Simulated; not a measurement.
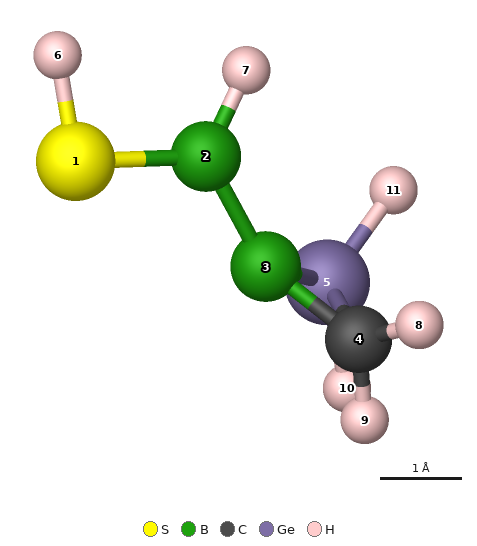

Figure 1. The input geometry (ball-and-stick view, seen at a tilt; atoms are numbered from 1 in the order of the input). Sticks mark near contacts.

## CH6B2GeS: molecular dynamics (part 1 of 2)

- system: CH6B2GeS, SMILES SB[B]1[CH2][GeH2]1
- method: RKS revPBE-d3bj/def2-SVP

The geometry comes from this level: PBE0-D4/def2-TZVP. Figures and captions count atoms from 1; the log counts them from 0 in places.

Output
```
Functional definition: revPBE
  name "revPBE"
  cite "Zhang & Yang, Phys. Rev. Lett. 80, 890 (1998) doi:10.1103/PhysRevLett.80.890"
  cite "Perdew, Burke & Ernzerhof, Phys. Rev. Lett. 77, 3865 (1996) doi:10.1103/PhysRevLett.77.3865"
  parameter kappa = 1.245
  parameter beta = 0.06672455060314922
  exchange = pbe_x(kappa = kappa, mu = beta*pi^2/3)
  correlation = pbe_c(beta = beta)
1370 factors; their error is unknown
mean field evaluation 1: about -69808.0188 eV, gradient 6.6e1 eV
mean field evaluation 2: about -69757.6616 eV, gradient 1.3e2 eV
mean field evaluation 4: about -69819.4075 eV, gradient 1.7e1 eV
mean field evaluation 8: about -69820.5854 eV, gradient 1.4e-1 eV
mean field evaluation 16: about -69820.5136 eV, gradient 9.9e-4 eV
mean field -69820.51355738 eV, -2565.8565471899 hartree, gradient 2.2e-5 eV, S^2 0.000000; 0 other end points of the search recorded, 0 dependent functions left out
the calculation of the forces begins
reference -69820.51360626 eV, -2565.8565489863 hartree; 35, 35 occupied and 87, 87 virtual orbitals, 1370 factors
md step     0: t =     0.00 fs  T =  1500.0 K  F+E_penalty+E_count = -69821.11428689 eV  E_kin = 1.745010 eV  conserved = -69819.36927690 eV  (31 SCF iters)
these checks for a lower state are left out or cut short: starts, cluster_reference, orbital_swaps, neighbouring_geometries, increment
1370 factors; their error is unknown
mean field -69820.49054404 eV, -2565.8557014652 hartree, gradient 2.5e-5 eV, S^2 0.000000; 0 other end points of the search recorded, 0 dependent functions left out
the calculation of the forces begins
reference -69820.49059285 eV, -2565.8557032590 hartree; 35, 35 occupied and 87, 87 virtual orbitals, 1370 factors
md step     1: t =     0.50 fs  T =  1480.5 K  F+E_penalty+E_count = -69821.09157751 eV  E_kin = 1.722363 eV  conserved = -69819.36921444 eV  (31 SCF iters, 3 dispersion substeps)
[... from here on the SCF iterations and repeated set-up lines of each step are left out, up to the last step ...]
md step     2: t =     1.00 fs  T =  1426.4 K  F+E_penalty+E_count = -69821.02764250 eV  E_kin = 1.659345 eV  conserved = -69819.36829878 eV  (30 SCF iters, 3 dispersion substeps)
md step     3: t =     1.50 fs  T =  1349.8 K  F+E_penalty+E_count = -69820.93707132 eV  E_kin = 1.570278 eV  conserved = -69819.36680000 eV  (31 SCF iters, 3 dispersion substeps)
md step     4: t =     2.00 fs  T =  1270.0 K  F+E_penalty+E_count = -69820.84283950 eV  E_kin = 1.477489 eV  conserved = -69819.36537020 eV  (31 SCF iters, 3 dispersion substeps)
md step     5: t =     2.50 fs  T =  1205.2 K  F+E_penalty+E_count = -69820.76666354 eV  E_kin = 1.402029 eV  conserved = -69819.36467734 eV  (31 SCF iters, 3 dispersion substeps)
md step     6: t =     3.00 fs  T =  1164.3 K  F+E_penalty+E_count = -69820.71930424 eV  E_kin = 1.354453 eV  conserved = -69819.36492922 eV  (30 SCF iters, 3 dispersion substeps)
md step     7: t =     3.50 fs  T =  1144.8 K  F+E_penalty+E_count = -69820.69740309 eV  E_kin = 1.331761 eV  conserved = -69819.36576975 eV  (31 SCF iters, 3 dispersion substeps)
md step     8: t =     4.00 fs  T =  1136.3 K  F+E_penalty+E_count = -69820.68839625 eV  E_kin = 1.321956 eV  conserved = -69819.36663277 eV  (31 SCF iters, 3 dispersion substeps)
md step     9: t =     4.50 fs  T =  1127.6 K  F+E_penalty+E_count = -69820.67869184 eV  E_kin = 1.311810 eV  conserved = -69819.36715460 eV  (30 SCF iters, 3 dispersion substeps)
md step    10: t =     5.00 fs  T =  1110.9 K  F+E_penalty+E_count = -69820.65928563 eV  E_kin = 1.292365 eV  conserved = -69819.36728852 eV  (31 SCF iters, 3 dispersion substeps)
md step    11: t =     5.50 fs  T =  1083.3 K  F+E_penalty+E_count = -69820.62689353 eV  E_kin = 1.260199 eV  conserved = -69819.36717219 eV  (31 SCF iters, 3 dispersion substeps)
md step    12: t =     6.00 fs  T =  1045.2 K  F+E_penalty+E_count = -69820.58227266 eV  E_kin = 1.215919 eV  conserved = -69819.36695538 eV  (32 SCF iters, 3 dispersion substeps)
md step    13: t =     6.50 fs  T =   999.0 K  F+E_penalty+E_count = -69820.52816183 eV  E_kin = 1.162194 eV  conserved = -69819.36670703 eV  (32 SCF iters, 3 dispersion substeps)
md step    14: t =     7.00 fs  T =   947.8 K  F+E_penalty+E_count = -69820.46818550 eV  E_kin = 1.102652 eV  conserved = -69819.36642278 eV  (32 SCF iters, 3 dispersion substeps)
md step    15: t =     7.50 fs  T =   895.5 K  F+E_penalty+E_count = -69820.40675506 eV  E_kin = 1.041737 eV  conserved = -69819.36606807 eV  (33 SCF iters, 3 dispersion substeps)
md step    16: t =     8.00 fs  T =   846.6 K  F+E_penalty+E_count = -69820.34935739 eV  E_kin = 0.984939 eV  conserved = -69819.36564189 eV  (33 SCF iters, 3 dispersion substeps)
md step    17: t =     8.50 fs  T =   806.8 K  F+E_penalty+E_count = -69820.30243511 eV  E_kin = 0.938626 eV  conserved = -69819.36521789 eV  (32 SCF iters, 3 dispersion substeps)
md step    18: t =     9.00 fs  T =   781.4 K  F+E_penalty+E_count = -69820.27230544 eV  E_kin = 0.908983 eV  conserved = -69819.36493023 eV  (32 SCF iters, 3 dispersion substeps)
md step    19: t =     9.50 fs  T =   773.8 K  F+E_penalty+E_count = -69820.26324058 eV  E_kin = 0.900160 eV  conserved = -69819.36490602 eV  (32 SCF iters, 3 dispersion substeps)
md step    20: t =    10.00 fs  T =   784.4 K  F+E_penalty+E_count = -69820.27565268 eV  E_kin = 0.912537 eV  conserved = -69819.36517996 eV  (32 SCF iters, 3 dispersion substeps)
md step    21: t =    10.50 fs  T =   809.9 K  F+E_penalty+E_count = -69820.30553259 eV  E_kin = 0.942186 eV  conserved = -69819.36567798 eV  (32 SCF iters, 3 dispersion substeps)
md step    22: t =    11.00 fs  T =   843.9 K  F+E_penalty+E_count = -69820.34543269 eV  E_kin = 0.981793 eV  conserved = -69819.36627034 eV  (33 SCF iters, 3 dispersion substeps)
md step    23: t =    11.50 fs  T =   878.9 K  F+E_penalty+E_count = -69820.38629180 eV  E_kin = 1.022411 eV  conserved = -69819.36684585 eV  (32 SCF iters, 3 dispersion substeps)
md step    24: t =    12.00 fs  T =   907.0 K  F+E_penalty+E_count = -69820.41914531 eV  E_kin = 1.055132 eV  conserved = -69819.36734622 eV  (33 SCF iters, 3 dispersion substeps)
md step    25: t =    12.50 fs  T =   921.7 K  F+E_penalty+E_count = -69820.43624868 eV  E_kin = 1.072236 eV  conserved = -69819.36774417 eV  (33 SCF iters, 3 dispersion substeps)
md step    26: t =    13.00 fs  T =   918.0 K  F+E_penalty+E_count = -69820.43181699 eV  E_kin = 1.067984 eV  conserved = -69819.36798517 eV  (32 SCF iters, 3 dispersion substeps)
md step    27: t =    13.50 fs  T =   893.7 K  F+E_penalty+E_count = -69820.40306141 eV  E_kin = 1.039705 eV  conserved = -69819.36794424 eV  (33 SCF iters, 3 dispersion substeps)
md step    28: t =    14.00 fs  T =   850.7 K  F+E_penalty+E_count = -69820.35208253 eV  E_kin = 0.989662 eV  conserved = -69819.36744911 eV  (34 SCF iters, 3 dispersion substeps)
md step    29: t =    14.50 fs  T =   797.0 K  F+E_penalty+E_count = -69820.28818765 eV  E_kin = 0.927233 eV  conserved = -69819.36641952 eV  (34 SCF iters, 3 dispersion substeps)
md step    30: t =    15.00 fs  T =   747.3 K  F+E_penalty+E_count = -69820.22856404 eV  E_kin = 0.869387 eV  conserved = -69819.36507365 eV  (34 SCF iters, 3 dispersion substeps)
md step    31: t =    15.50 fs  T =   719.3 K  F+E_penalty+E_count = -69820.19448438 eV  E_kin = 0.836816 eV  conserved = -69819.36399591 eV  (33 SCF iters, 3 dispersion substeps)
md step    32: t =    16.00 fs  T =   726.7 K  F+E_penalty+E_count = -69820.20242275 eV  E_kin = 0.845352 eV  conserved = -69819.36384437 eV  (34 SCF iters, 3 dispersion substeps)
md step    33: t =    16.50 fs  T =   771.0 K  F+E_penalty+E_count = -69820.25451550 eV  E_kin = 0.896951 eV  conserved = -69819.36482472 eV  (33 SCF iters, 3 dispersion substeps)
md step    34: t =    17.00 fs  T =   839.9 K  F+E_penalty+E_count = -69820.33571953 eV  E_kin = 0.977055 eV  conserved = -69819.36647058 eV  (33 SCF iters, 3 dispersion substeps)
md step    35: t =    17.50 fs  T =   912.1 K  F+E_penalty+E_count = -69820.42062226 eV  E_kin = 1.061042 eV  conserved = -69819.36800229 eV  (32 SCF iters, 3 dispersion substeps)
md step    36: t =    18.00 fs  T =   967.2 K  F+E_penalty+E_count = -69820.48496333 eV  E_kin = 1.125219 eV  conserved = -69819.36884966 eV  (33 SCF iters, 3 dispersion substeps)
md step    37: t =    18.50 fs  T =   993.2 K  F+E_penalty+E_count = -69820.51443145 eV  E_kin = 1.155403 eV  conserved = -69819.36886782 eV  (33 SCF iters, 3 dispersion substeps)
md step    38: t =    19.00 fs  T =   988.3 K  F+E_penalty+E_count = -69820.50731962 eV  E_kin = 1.149683 eV  conserved = -69819.36823775 eV  (33 SCF iters, 3 dispersion substeps)
md step    39: t =    19.50 fs  T =   959.5 K  F+E_penalty+E_count = -69820.47214909 eV  E_kin = 1.116234 eV  conserved = -69819.36728452 eV  (32 SCF iters, 3 dispersion substeps)
md step    40: t =    20.00 fs  T =   918.6 K  F+E_penalty+E_count = -69820.42284782 eV  E_kin = 1.068635 eV  conserved = -69819.36634438 eV  (33 SCF iters, 3 dispersion substeps)
md step    41: t =    20.50 fs  T =   877.4 K  F+E_penalty+E_count = -69820.37352201 eV  E_kin = 1.020718 eV  conserved = -69819.36568503 eV  (33 SCF iters, 3 dispersion substeps)
md step    42: t =    21.00 fs  T =   844.5 K  F+E_penalty+E_count = -69820.33420779 eV  E_kin = 0.982403 eV  conserved = -69819.36542513 eV  (33 SCF iters, 3 dispersion substeps)
md step    43: t =    21.50 fs  T =   823.2 K  F+E_penalty+E_count = -69820.30883903 eV  E_kin = 0.957695 eV  conserved = -69819.36550300 eV  (33 SCF iters, 3 dispersion substeps)
md step    44: t =    22.00 fs  T =   812.7 K  F+E_penalty+E_count = -69820.29604838 eV  E_kin = 0.945424 eV  conserved = -69819.36573048 eV  (32 SCF iters, 3 dispersion substeps)
md step    45: t =    22.50 fs  T =   809.8 K  F+E_penalty+E_count = -69820.29207731 eV  E_kin = 0.942037 eV  conserved = -69819.36590957 eV  (33 SCF iters, 3 dispersion substeps)
md step    46: t =    23.00 fs  T =   812.0 K  F+E_penalty+E_count = -69820.29393613 eV  E_kin = 0.944656 eV  conserved = -69819.36593412 eV  (33 SCF iters, 3 dispersion substeps)
md step    47: t =    23.50 fs  T =   819.0 K  F+E_penalty+E_count = -69820.30115871 eV  E_kin = 0.952808 eV  conserved = -69819.36581771 eV  (33 SCF iters, 3 dispersion substeps)
md step    48: t =    24.00 fs  T =   832.4 K  F+E_penalty+E_count = -69820.31566973 eV  E_kin = 0.968321 eV  conserved = -69819.36566073 eV  (33 SCF iters, 3 dispersion substeps)
md step    49: t =    24.50 fs  T =   854.3 K  F+E_penalty+E_count = -69820.34022944 eV  E_kin = 0.993834 eV  conserved = -69819.36559417 eV  (32 SCF iters, 3 dispersion substeps)
these checks for a lower state are left out or cut short: starts, cluster_reference, orbital_swaps, neighbouring_geometries, increment
1370 factors; their error is unknown
mean field -69819.78249786 eV, -2565.8296812479 hartree, gradient 2.6e-5 eV, S^2 0.000000; 0 other end points of the search recorded, 0 dependent functions left out
the calculation of the forces begins
reference -69819.78254818 eV, -2565.8296830971 hartree; 35, 35 occupied and 87, 87 virtual orbitals, 1370 factors
1370 factors; their error is unknown
mean field evaluation 416: about -69808.1436 eV, gradient 6.4e1 eV
mean field -69819.78249786 eV, -2565.8296812479 hartree, gradient 2.6e-5 eV, S^2 0.000000; 1 other end points of the search recorded, 0 dependent functions left out
the calculation of the forces begins
reference -69819.78254818 eV, -2565.8296830971 hartree; 35, 35 occupied and 87, 87 virtual orbitals, 1370 factors
md step    50: t =    25.00 fs  T =   886.0 K  F+E_penalty+E_count = -69820.37627083 eV  E_kin = 1.030676 eV  conserved = -69819.36573058 eV  (32 SCF iters, 3 dispersion substeps)
```

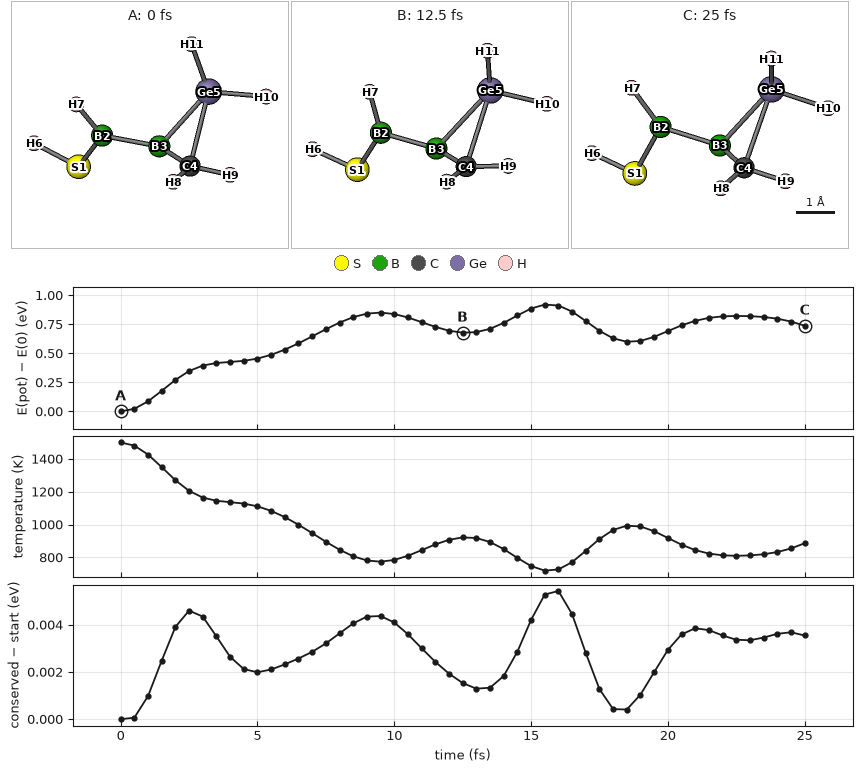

Figure 2. Frames of the molecular dynamics (ball-and-stick, seen at a tilt) above the curves, on which the letters mark them. The trajectory kept here has 51 frames over 25 fs. The temperature starts at 1500 K, ranges from 719 to 1500 K and averages 858 K over the second half. The potential energy ends 0.738 eV above its first value. The conserved quantity stays within 0.0054 eV. After an unweighted best fit of the last frame on the first, the root-mean-square displacement is 0.39 Å, and H11 has moved furthest (0.84 Å).

Time and hardware: the run behind this (11 atoms in its input) took 66 s of wall time on 4 threads of Intel Xeon Platinum 8259CL. Launch command: `dft run in.yaml --threads 4 --pin off --events-out ev --progress --plain --max-ram 10444MiB`. The host was shared, so the time is rough. The program was a development build.
